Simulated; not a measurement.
# CaSiN: one candidate of a structure search, part 2 of 3

The task: take a trial cell of CaSiN to zero force and stress.

DFT PBE, scalar-relativistic, plane waves, PAW. The steps go on from the part before.

## 4. A loose first relaxation

input.yaml reads:

```yaml
crystal:
  lattice:
    - [4.20381125, 0.0, 0.0]
    - [-2.10190563, 3.64060734, 0.0]
    - [0.0, 0.0, 5.66523508]
  atoms:
    - { symbol: Ca, position: [0.33333333, 0.66666667, 0.75] }
    - { symbol: Ca, position: [0.66666667, 0.33333333, 0.25] }
    - { symbol: Si, position: [0.33333333, 0.66666667, 0.25] }
    - { symbol: Si, position: [0.66666667, 0.33333333, 0.75] }
    - { symbol: "N", position: [0.0, 0.0, 0.0] }
    - { symbol: "N", position: [0.0, 0.0, 0.5] }
basis:
  ecutwfc: 420
kpoints:
  mp_grid: { grid: [6, 6, 4] }
hamiltonian:
  xc: pbe
scf:
  occupations: { method: gaussian, width: 0.1 }
  lower_state_search: "off"
output:
  forces: true
  stress: true
  eigenvalues: true
relax:
  adjacent_minimum: "off"
  f_tol: 0.04
  max_steps: 70
  cell: { stress_tol: 0.4 }
```

Started as:

```
> dft run input.yaml --threads 1 --pin off --max-ram 2560MiB --backend cpu --events-out ev --progress --plain --runs-dir out
```

Log:

```text
Warning: RAYON_NUM_THREADS=1 ignored (pool sized by the plan → 1); use --threads N
Engine: dft, x86_64-unknown-linux-gnu
Pseudopotentials: kind: paw
Pseudopotential: Ca, paw, valence charge 10, recommended cutoff 420 eV (normal), Ca.paw
Pseudopotential: Si, paw, valence charge 4, recommended cutoff 420 eV (normal), Si.paw
Pseudopotential: N, paw, valence charge 5, recommended cutoff 420 eV (normal), N.paw
Functional definition: PBE
  parameter kappa = 0.804
  parameter beta = 0.06672455060314922
  exchange = pbe_x(kappa = kappa, mu = beta*pi^2/3)
  correlation = pbe_c(beta = beta)
Crystal: 6 atoms, lattice volume = 86.703 Å³
Basis set: ecut = 420 eV, 1669 PW (Γ), exchange–correlation on 60×60×80 points (8 copies of the dense FFT grid, shifted against one another)
Bands: 25, of which v1, the nominal top of the filled ones, is band 19 counted from 1 (18 counted from 0)
Symmetry: 24 space group operations
Space group: P63/mmc (ITA 194), of the structure as read, at distance tolerance 4.4e-5 Å
k-points: 21 of 144
Non-local potential: Ca, projectors of the file, l = 0: 3, l = 1: 2, l = 2: 2
Non-local potential: Si, projectors of the file, l = 0: 2, l = 1: 2, l = 2: 2
Non-local potential: N, projectors of the file, l = 0: 2, l = 1: 2, l = 2: 1
PAW form: soft (Blöchl's): semilocal exchange-correlation on the pseudo side does not see the compensation charge
PAW one-centre angular grid: Ca, 110 points (default); XC on 64 Gauss nodes
PAW one-centre angular grid: Si, 110 points (default); XC on 64 Gauss nodes
PAW one-centre angular grid: N, 110 points (default); XC on 64 Gauss nodes
Initial density: superposition of atomic densities (neutral atoms: chi_scale 0, normalization atom), corrected by the library's trained network
Initial wavefunctions: pseudopotential atomic-orbital guess
Functional: x = pbe(κ = 0.804, μ = 0.2195149727645171), c = pbe(β = 0.06672455060314922)
SCF iter   1: F=—  HF=-5664.163888 eV  |F-HF|=—  |Δ(HF+E_count)|=         —  Δρ=6.53e-3  dr2=2.03e-2  ethr=1.77e-3  ⟨swp⟩=7.5  Hψ=2733  notcnv=0
preconditioner: auto → Kerker (q_TF=auto, 2.378 Å⁻¹)  [metal: Δε(μ)=0.100 eV  Ē_g=12.462 eV  σ=0.100 eV  W_gap=0.50  n_scr=22 (ndim 8)  ℏωp=23.3 eV  f_vac=0.000  D(μ)=4.07/eV (n_scr^D=34)]
SCF iter   2: F=—  HF=-5664.162617 eV  |F-HF|=—  |Δ(HF+E_count)|=   1.27e-3  Δρ=3.01e-3  dr2=6.05e-3  ethr=5.35e-5  ⟨swp⟩=1.5  Hψ=743  notcnv=0
preconditioner: auto → Resta (q_TF=auto, 2.378 Å⁻¹)  ε∞=4.5  [insulator: Δε(μ)=0.113 eV  Ē_g=12.460 eV  σ=0.100 eV  W_gap=0.55  n_scr=22 (ndim 8)  ℏωp=23.3 eV  f_vac=0.000  D(μ)=4.10/eV (n_scr^D=34)  ε∞_Penn≈4.5]
SCF iter   3: F=—  HF=-5664.161855 eV  |F-HF|=—  |Δ(HF+E_count)|=   7.61e-4  Δρ=9.64e-4  dr2=9.84e-4  ethr=1.59e-5  ⟨swp⟩=2.3  Hψ=716  notcnv=0
SCF iter   4: F=—  HF=-5664.161767 eV  |F-HF|=—  |Δ(HF+E_count)|=   8.87e-5  Δρ=1.70e-4  dr2=3.52e-5  ethr=2.59e-6  ⟨swp⟩=1.0  Hψ=511  notcnv=0
SCF iter   5: F=—  HF=-5664.161775 eV  |F-HF|=—  |Δ(HF+E_count)|=   8.61e-6  Δρ=7.93e-5  dr2=7.99e-6  ethr=9.27e-8  ⟨swp⟩=2.0  Hψ=697  notcnv=0
SCF iter   6: F=—  HF=-5664.161775 eV  |F-HF|=—  |Δ(HF+E_count)|=   6.82e-7  Δρ=1.51e-5  dr2=2.51e-7  ethr=2.10e-8  ⟨swp⟩=1.5  Hψ=610  notcnv=0
SCF iter   7: F=-5664.161775 eV  HF=-5664.161775 eV  |F-HF|=1.30e-9  |Δ(HF+E_count)|=   6.81e-9  Δρ=1.68e-6  dr2=2.38e-9  ethr=2.63e-10  ⟨swp⟩=7.2  Hψ=2050  notcnv=0
SCF 1 converged in 7 iterations: F = -5664.161775 eV  dr2 = 2.38e-9
relax step   1: F+E_penalty+E_count = -5664.16177459 eV  Δ(F+E_penalty+E_count) = +0.000e0 eV  max|allowed force component| = 1.480e-16 eV/Å  Δτ_max = 0.0000 Å  P = +16.074 GPa  Ω = 86.703 Å³  (7 SCF iters, dr2 threshold 1.00e-7 eV, accepted)
Crystal: 6 atoms, lattice volume = 100.161 Å³
Basis set: ecut = 420 eV, 1993 PW (Γ), exchange–correlation on 60×60×80 points (8 copies of the dense FFT grid, shifted against one another)
Initial density: handed on by an earlier stage of this run
Initial wavefunctions: those handed on with the density
iter 1 solved again at ethr=2.50e-3 eV; its pass at ethr=3.10e-3 eV (dr2=9.51e-1 eV) is discarded
SCF iter   1: F=—  HF=-5665.024146 eV  |F-HF|=—  |Δ(HF+E_count)|=         —  Δρ=2.17e-2  dr2=9.49e-1  ethr=2.50e-3  ⟨swp⟩=1.0  Hψ=3007  notcnv=0
preconditioner: auto → Kerker (q_TF=auto, 2.321 Å⁻¹)  [metal: Δε(μ)=0.070 eV  Ē_g=12.043 eV  σ=0.100 eV  W_gap=0.36  n_scr=22 (ndim 8)  ℏωp=21.6 eV  f_vac=0.000  D(μ)=5.47/eV (n_scr^D=52)]
SCF iter   2: F=—  HF=-5664.954520 eV  |F-HF|=—  |Δ(HF+E_count)|=   6.96e-2  Δρ=8.59e-3  dr2=1.53e-1  ethr=2.50e-3  ⟨swp⟩=2.0  Hψ=551  notcnv=0
preconditioner: auto → Resta (q_TF=auto, 2.321 Å⁻¹)  ε∞=4.2  [insulator: Δε(μ)=0.100 eV  Ē_g=12.113 eV  σ=0.100 eV  W_gap=0.50  n_scr=22 (ndim 8)  ℏωp=21.6 eV  f_vac=0.000  D(μ)=4.91/eV (n_scr^D=40)  ε∞_Penn≈4.2]
SCF iter   3: F=—  HF=-5664.939539 eV  |F-HF|=—  |Δ(HF+E_count)|=   1.50e-2  Δρ=2.09e-3  dr2=4.54e-3  ethr=4.04e-4  ⟨swp⟩=1.0  Hψ=526  notcnv=0
SCF iter   4: F=—  HF=-5664.939656 eV  |F-HF|=—  |Δ(HF+E_count)|=   1.17e-4  Δρ=3.76e-4  dr2=1.60e-4  ethr=1.20e-5  ⟨swp⟩=2.5  Hψ=714  notcnv=0
SCF iter   5: F=—  HF=-5664.939627 eV  |F-HF|=—  |Δ(HF+E_count)|=   2.93e-5  Δρ=9.62e-5  dr2=1.04e-5  ethr=4.22e-7  ⟨swp⟩=2.0  Hψ=731  notcnv=0  defer=1
SCF iter   6: F=-5664.939628 eV  HF=-5664.939628 eV  |F-HF|=1.38e-7  |Δ(HF+E_count)|=   1.09e-6  Δρ=1.53e-5  dr2=2.66e-7  ethr=1.58e-9  ⟨swp⟩=4.5  Hψ=2485  notcnv=0
SCF 2 converged in 6 iterations: F = -5664.939628 eV  dr2 = 2.66e-7
relax step   2: F+E_penalty+E_count = -5664.93962792 eV  Δ(F+E_penalty+E_count) = -7.779e-1 eV  max|allowed force component| = 1.804e-16 eV/Å  Δτ_max = 0.0000 Å  P = +3.784 GPa  Ω = 100.161 Å³  energy of the carried Pulay correction = -1.631e-2 eV  (6 SCF iters, dr2 threshold 6.00e-7 eV, accepted)
Crystal: 6 atoms, lattice volume = 104.537 Å³
Basis set: ecut = 420 eV, 2065 PW (Γ), exchange–correlation on 60×60×80 points (8 copies of the dense FFT grid, shifted against one another)
iter 1 solved again at ethr=1.89e-4 eV; its pass at ethr=3.10e-3 eV (dr2=7.19e-2 eV) is discarded
SCF iter   1: F=—  HF=-5665.118907 eV  |F-HF|=—  |Δ(HF+E_count)|=         —  Δρ=7.54e-3  dr2=7.39e-2  ethr=1.89e-4  ⟨swp⟩=1.0  Hψ=3155  notcnv=0
preconditioner: auto → Kerker (q_TF=auto, 2.305 Å⁻¹)  [metal: Δε(μ)=0.024 eV  Ē_g=6.155 eV  σ=0.100 eV  W_gap=0.13  n_scr=22 (ndim 8)  ℏωp=17.0 eV  f_vac=0.000  D(μ)=5.56/eV (n_scr^D=52)]
SCF iter   2: F=—  HF=-5665.109658 eV  |F-HF|=—  |Δ(HF+E_count)|=   9.25e-3  Δρ=3.89e-3  dr2=2.33e-2  ethr=1.89e-4  ⟨swp⟩=1.0  Hψ=525  notcnv=0
SCF iter   3: F=—  HF=-5665.104888 eV  |F-HF|=—  |Δ(HF+E_count)|=   4.77e-3  Δρ=5.97e-4  dr2=3.44e-4  ethr=6.12e-5  ⟨swp⟩=2.0  Hψ=713  notcnv=0
SCF iter   4: F=—  HF=-5665.104946 eV  |F-HF|=—  |Δ(HF+E_count)|=   5.78e-5  Δρ=1.42e-4  dr2=2.22e-5  ethr=9.05e-7  ⟨swp⟩=2.2  Hψ=885  notcnv=0
SCF iter   5: F=—  HF=-5665.104952 eV  |F-HF|=—  |Δ(HF+E_count)|=   6.87e-6  Δρ=3.12e-5  dr2=1.13e-6  ethr=5.85e-8  ⟨swp⟩=2.7  Hψ=907  notcnv=0
SCF iter   6: F=-5665.104953 eV  HF=-5665.104953 eV  |F-HF|=2.60e-8  |Δ(HF+E_count)|=   3.40e-7  Δρ=1.02e-5  dr2=1.05e-7  ethr=1.58e-9  ⟨swp⟩=5.7  Hψ=2404  notcnv=0
SCF 3 converged in 6 iterations: F = -5665.104953 eV  dr2 = 1.05e-7
relax step   3: F+E_penalty+E_count = -5665.10495274 eV  Δ(F+E_penalty+E_count) = -1.653e-1 eV  max|allowed force component| = 2.560e-16 eV/Å  Δτ_max = 0.0000 Å  P = +0.605 GPa  Ω = 104.537 Å³  energy of the carried Pulay correction = -2.081e-2 eV  (6 SCF iters, dr2 threshold 6.00e-7 eV, accepted)
[... 12 lines left out ...]
relax step   4: F+E_penalty+E_count = -5665.10616808 eV  Δ(F+E_penalty+E_count) = -1.215e-3 eV  max|allowed force component| = 1.403e-16 eV/Å  Δτ_max = 0.0000 Å  P = +0.041 GPa  Ω = 105.506 Å³  energy of the carried Pulay correction = -2.186e-2 eV  (6 SCF iters, dr2 threshold 6.00e-7 eV, accepted)
[... 11 lines left out ...]
relax step   5: F+E_penalty+E_count = -5665.17019885 eV  Δ(F+E_penalty+E_count) = -6.403e-2 eV  max|allowed force component| = 1.049e-16 eV/Å  Δτ_max = 0.0000 Å  P = +0.785 GPa  Ω = 105.506 Å³  stress off target by 9.77e-1 GPa  SCF on the basis re-selected at this cell (its energy is not comparable with the rows above)  (6 SCF iters)
[... 12 lines left out ...]
relax step   6: F+E_penalty+E_count = -5665.17271049 eV  Δ(F+E_penalty+E_count) = -2.512e-3 eV  max|allowed force component| = 4.626e-17 eV/Å  Δτ_max = 0.0000 Å  P = +0.078 GPa  Ω = 106.884 Å³  energy of the carried Pulay correction = -1.638e-3 eV  (6 SCF iters, dr2 threshold 6.00e-7 eV, accepted)
iter 1 solved again at ethr=8.65e-6 eV; its pass at ethr=3.10e-3 eV (dr2=3.29e-3 eV) is discarded
SCF iter   1: F=—  HF=-5665.174379 eV  |F-HF|=—  |Δ(HF+E_count)|=         —  Δρ=4.83e-5  dr2=9.34e-7  ethr=8.65e-6  ⟨swp⟩=2.5  Hψ=3756  notcnv=0
eigensolver tolerance schedule: the retry pair's looser diagonalisation over-reported the residual by 3519.17 of it (diagonalisation noise at an unbounded share of the residual, at the tolerance the schedule requests for it); recorded, not acted on — ethr = c·dr2/N_el stays at c = 1.0e-1
preconditioner: auto → Kerker (q_TF=auto, 2.296 Å⁻¹)  [metal: Δε(μ)=0.028 eV  Ē_g=6.094 eV  σ=0.100 eV  W_gap=0.16  n_scr=22 (ndim 8)  ℏωp=16.8 eV  f_vac=0.000  D(μ)=6.07/eV (n_scr^D=58)]
SCF iter   2: F=—  HF=-5665.174364 eV  |F-HF|=—  |Δ(HF+E_count)|=   1.52e-5  Δρ=2.28e-5  dr2=1.13e-7  ethr=2.46e-9  ⟨swp⟩=2.7  Hψ=1073  notcnv=0
iter 3 did not close the SCF: its close was put off for the readings that it lacked (scf_convergence_deferred on its scf_iter line)
SCF iter   3: F=-5665.174365 eV  HF=-5665.174365 eV  |F-HF|=1.21e-8  |Δ(HF+E_count)|=   4.49e-7  Δρ=3.61e-6  dr2=2.69e-9  ethr=2.98e-10  ⟨swp⟩=2.0  Hψ=750  notcnv=0
iter 4 did not close the SCF: its close was put off for the readings that it lacked (scf_convergence_deferred on its scf_iter line)
SCF iter   4: F=-5665.174365 eV  HF=-5665.174365 eV  |F-HF|=9.09e-11  |Δ(HF+E_count)|=   1.29e-8  Δρ=4.71e-7  dr2=1.09e-10  ethr=7.09e-12  ⟨swp⟩=2.0  Hψ=770  notcnv=0
iter 5 did not close the SCF: its close was put off for the readings that it lacked (scf_convergence_deferred on its scf_iter line)
SCF iter   5: F=-5665.174365 eV  HF=-5665.174365 eV  |F-HF|=2.73e-12  |Δ(HF+E_count)|=  1.38e-10  Δρ=7.26e-8  dr2=5.99e-12  ethr=1.00e-12  ⟨swp⟩=1.8  Hψ=687  notcnv=0
SCF iter   6: F=-5665.174365 eV  HF=-5665.174365 eV  |F-HF|=1.82e-12  |Δ(HF+E_count)|=    0.00e0  Δρ=1.63e-8  dr2=3.88e-13  ethr=1.00e-12  ⟨swp⟩=1.3  Hψ=1216  notcnv=0
SCF 7 converged in 6 iterations: F = -5665.174365 eV  dr2 = 3.88e-13
relax step   7: F+E_penalty+E_count = -5665.17436471 eV  Δ(F+E_penalty+E_count) = -1.654e-3 eV  max|allowed force component| = 6.785e-17 eV/Å  Δτ_max = 0.0000 Å  P = +0.082 GPa  Ω = 106.884 Å³  stress off target by 8.40e-2 GPa  SCF on the basis re-selected at this cell (its energy is not comparable with the rows above)  (6 SCF iters)
basis re-selected at this cell: Δ(F+E_penalty+E_count) = -1.654e-3 eV, ΔP = +0.004 GPa vs the last step (what re-selecting the basis moved, of the pressure what is left beyond the Pulay correction that the steps carried, after the strain that the cell walked since its last selection, with what the two solves' SCF thresholds leave and, on support functions, any second-order correction that the steps lacked; it is no measure of the basis error at this ecutwfc). This SCF's stress stands 8.40e-2 GPa from its target on what of the cell is left free (relax.cell.stress_tol is 4.00e-1 GPa) and its largest allowed force component is 6.78e-17 eV/Å (relax.f_tol is 4.00e-2 eV/Å): within both
SCF converged after 6 iterations
Free energy (F): -5665.174365 eV
Harris-Foulkes:  -5665.174365 eV  (|F-HF|=1.82e-12)
Internal energy: -5665.144015 eV  (E = F + TS)
E sigma→0 (E₀):  -5665.159190 eV
Entropy (-TS):   -0.030350 eV (-5.058 meV/atom)
Fermi energy:    7.081435 eV
--- Per-component energies (eV) ---
  E_band       = -249.200130
  E_kinetic    = 873.530481
  E_local      = -1817.048268  (includes V_loc(G=0)·N_el)
  E_nonlocal   = 275.837598
  E_hartree    = 582.611208
  E_xc         = -499.145515
  E_vxc        = -580.328188  (∫ρ·V_xc dr)
  E_paw        = -2991.582251  (= ΣΔE_a)
  E_vpaw       = -166.414326  (= ΣTr[D̂ρ^β])
  E_aug_tail   = 0.000158  (compensation charges beyond the density's cutoff)
  E_ewald      = -2089.347425
  E_smearing   = -0.030350  (= −TS)
  E_closure    = 0.000000  (closes the sum)
  Σ components = -5665.174365   (vs F -5665.174365, Δ=0.00e0)
--- Forces (eV/Å), atoms counted from 1 ---
  atom   1  Ca     0.00000000    -0.00000000     0.00000000
  atom   2  Ca    -0.00000000     0.00000000     0.00000000
  atom   3  Si     0.00000000     0.00000000     0.00000000
  atom   4  Si     0.00000000     0.00000000     0.00000000
  atom   5  N      0.00000000     0.00000000     0.00000000
  atom   6  N      0.00000000     0.00000000    -0.00000000
  max |Σ_I F_I| component: 3.70e-17 eV/Å
--- Stress (GPa, compression-positive) ---
        0.083972       0.000000       0.000000
        0.000000       0.083972       0.000000
        0.000000       0.000000       0.076652
  P = ⅓ Tr σ = 0.0815 GPa (0.815 kbar)
--- Band table (eV; the first three rows and the last of 21) ---
  k-point 0: bands = ["-33.0443", "-33.0279", "-14.1914", "-14.1914", "-14.1690", "-14.1477", "-14.1477", "-14.0179", "-5.9798", "-4.9279", "0.0246", "0.0732", "4.3199", "4.3199", "5.4400", "5.9158", "5.9158", "6.0471", "6.1583", "6.1583", "7.4150", "8.6918", "8.6918", "9.3399", "9.5943"]
  k-point 1: bands = ["-33.0419", "-33.0303", "-14.1850", "-14.1850", "-14.1541", "-14.1541", "-14.1494", "-14.0428", "-5.8452", "-5.1081", "0.1397", "0.2026", "4.4271", "4.4271", "5.3047", "5.3047", "5.4346", "6.1982", "6.6444", "6.8202", "6.8202", "8.1957", "8.1957", "8.2151", "10.2805"]
  k-point 2: bands = ["-33.0360", "-33.0360", "-14.1696", "-14.1696", "-14.1696", "-14.1696", "-14.0987", "-14.0987", "-5.4984", "-5.4984", "0.2991", "0.2991", "4.7563", "4.7563", "4.7563", "4.7563", "5.6426", "5.6426", "7.0339", "7.0339", "7.5296", "7.5296", "7.5296", "7.5296", "11.3161"]
  k-point 20: bands = ["-33.0341", "-33.0341", "-14.2388", "-14.2388", "-14.1987", "-14.1987", "-14.0594", "-14.0594", "-5.2953", "-5.2953", "0.2105", "0.2105", "3.2727", "3.2727", "5.4786", "5.4786", "6.1724", "6.1724", "7.0331", "7.0331", "7.7170", "7.7170", "8.6670", "8.6670", "11.2013"]
--- Relaxed structure (5 steps of the walk, 5 accepted, 2 SCFs on fresh bases) ---
  F+E_penalty+E_count = -5665.17436471 eV   max|allowed force component| = 6.785e-17 eV/Å   (the final SCF, on the basis selected at the relaxed cell)
  cell:  # Å, volume = 106.8842 Å³
    - [4.600038501385422, 3.158840112029126e-9, 0.0]
    - [-2.3000192534283466, 3.983750199006853, 0.0]
    - [0.0, 0.0, 5.832567486692397]
  atoms:
    - { symbol: Ca, position: [0.3333333333333333, 0.6666666666666667, 0.75] }
    - { symbol: Ca, position: [0.6666666666666665, 0.33333333333333337, 0.25] }
    - { symbol: Si, position: [0.3333333333333333, 0.6666666666666667, 0.25] }
    - { symbol: Si, position: [0.6666666666666665, 0.33333333333333337, 0.75] }
    - { symbol: N, position: [-2.9137784531118535e-34, 1.3372282352536723e-34, 1.180402341105423e-35] }
    - { symbol: N, position: [2.369797724843576e-34, 2.1307482813821293e-34, 0.5] }
```

Run time: 13 s. Hardware: 1 thread of Intel Xeon Platinum 8488C (Sapphire Rapids), shared host; peak memory 0.45 GiB.

Step by step:

```
step  E - E(step 1) (eV/cell)  largest force component (eV/Å)  pressure (GPa)  volume (Å³)
   1                   0.0000                          0.0000           16.07        86.70
   2                  -0.7779                          0.0000            3.78       100.16
   3                  -0.9432                          0.0000            0.60       104.54
   4                  -0.9444                          0.0000            0.04       105.51
   5                  -1.0084                          0.0000            0.78       105.51
   6                  -1.0109                          0.0000            0.08       106.88
   7                  -1.0126                          0.0000            0.08       106.88
```

Step 1 is the start. Steps 5, 7 each repeat the geometry before them on a plane-wave basis chosen anew, so the energy can jump there without any move.

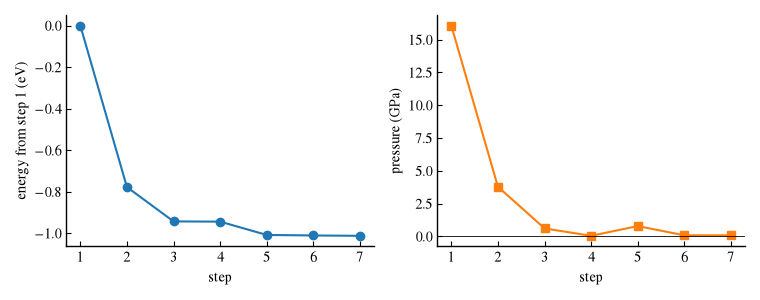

Energy and pressure along the relaxation.

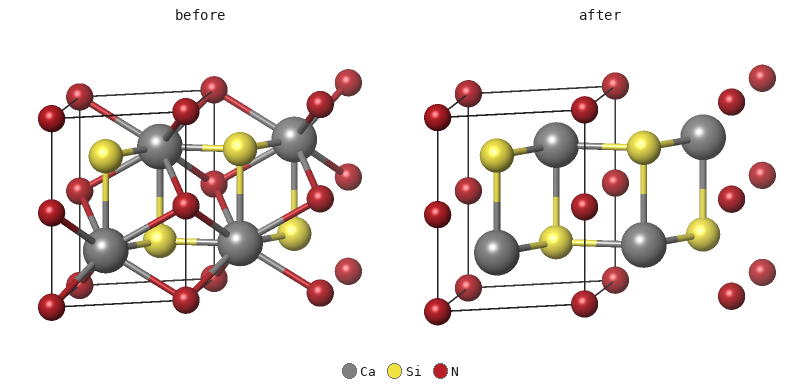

The structure before (left) and after (right) the relaxation, drawn at the same scale.

|  | before | after | change |
| --- | --- | --- | --- |
| a (Å) | 4.204 | 4.600 | +9.4 % |
| b (Å) | 4.204 | 4.600 | +9.4 % |
| c (Å) | 5.665 | 5.833 | +3.0 % |
| volume (Å³/atom) | 14.45 | 17.81 | +23.3 % |
| shortest distance (Å) | 2.427 | 2.656 | +9.4 % |
| space group (0.01 Å) | P6_3/mmc | P6_3/mmc | same |

Forces and stress were held to the start's 24 operations: a distortion of lower symmetry was not tested.

## 5. Spin check on a coarse mesh

input.yaml reads:

```yaml
crystal:
  lattice:
    - [4.6000385014, 0.0, 0.0]
    - [-2.3000192507, 3.9837502006, 0.0]
    - [0.0, 0.0, 5.8325674867]
  atoms:
    - { symbol: Ca, position: [0.3333333333, 0.6666666667, 0.75] }
    - { symbol: Ca, position: [0.6666666667, 0.3333333333, 0.25] }
    - { symbol: Si, position: [0.3333333333, 0.6666666667, 0.25] }
    - { symbol: Si, position: [0.6666666667, 0.3333333333, 0.75] }
    - { symbol: "N", position: [0.0, 0.0, 0.0], spin: 1.0 }
    - { symbol: "N", position: [0.0, 0.0, 0.5], spin: 1.0 }
basis:
  ecutwfc: 420
kpoints:
  mp_grid: { grid: [6, 6, 4] }
hamiltonian:
  xc: pbe
scf:
  occupations: { method: gaussian, width: 0.1 }
  lower_state_search: "off"
output:
  forces: true
  stress: true
  eigenvalues: true
  populations: true
magnetization:
  spin_polarized: true
```

Started as:

```
> dft run input.yaml --threads 1 --pin off --max-ram 2560MiB --backend cpu --events-out ev --progress --plain --runs-dir out
```

Log, shortened:

```text
[...]
SCF converged after 23 iterations
Magnetization: -0.0000 μB (19.0000 up, 19.0000 down)
Absolute magnetization: 0.0000 μB (∫|ρ↑−ρ↓|, with the PAW one-centre terms)
Spin contamination: 0.0000 ħ² per cell (⟨S²⟩ above its minimum at these occupations)
[...]
        0.000000       0.000000       0.076671
  P = ⅓ Tr σ = 0.0815 GPa (0.815 kbar)
--- Band table (eV; the first three rows and the last of 42) ---
[... band rows left out ...]
[...]
--- Löwdin populations: 6 sites ---
  site symbol       q [e]    m [muB]
     0     Ca      8.3242    -0.0000
     1     Ca      8.3242    -0.0000
     2     Si      4.6055    -0.0000
     3     Si      4.6055    -0.0000
     4      N      5.7021    -0.0000
     5      N      5.7021    -0.0000
  spilling = 0.019375 (of n_electrons = 38.000000)
```

Wall time 9.7 s (1 thread of Intel Xeon Platinum 8488C (Sapphire Rapids), shared host); peak memory 0.47 GiB.

Site by site:

| atom | Löwdin electrons |
| --- | --- |
| Ca1 | 8.32 |
| Ca2 | 8.32 |
| Si3 | 4.61 |
| Si4 | 4.61 |
| N5 | 5.70 |
| N6 | 5.70 |

The Löwdin counts miss 0.74 of the 38 electrons, which the atomic orbitals do not span, so they are no charges.

The same cell is solved with trial moments on N. The largest site moment that stays is 0.00 μB and the cell's total 0.00 μB. The workflow keeps spin only above 0.25 μB on a site, so the next run goes without spin.

(Continued in part 3 of 3.)
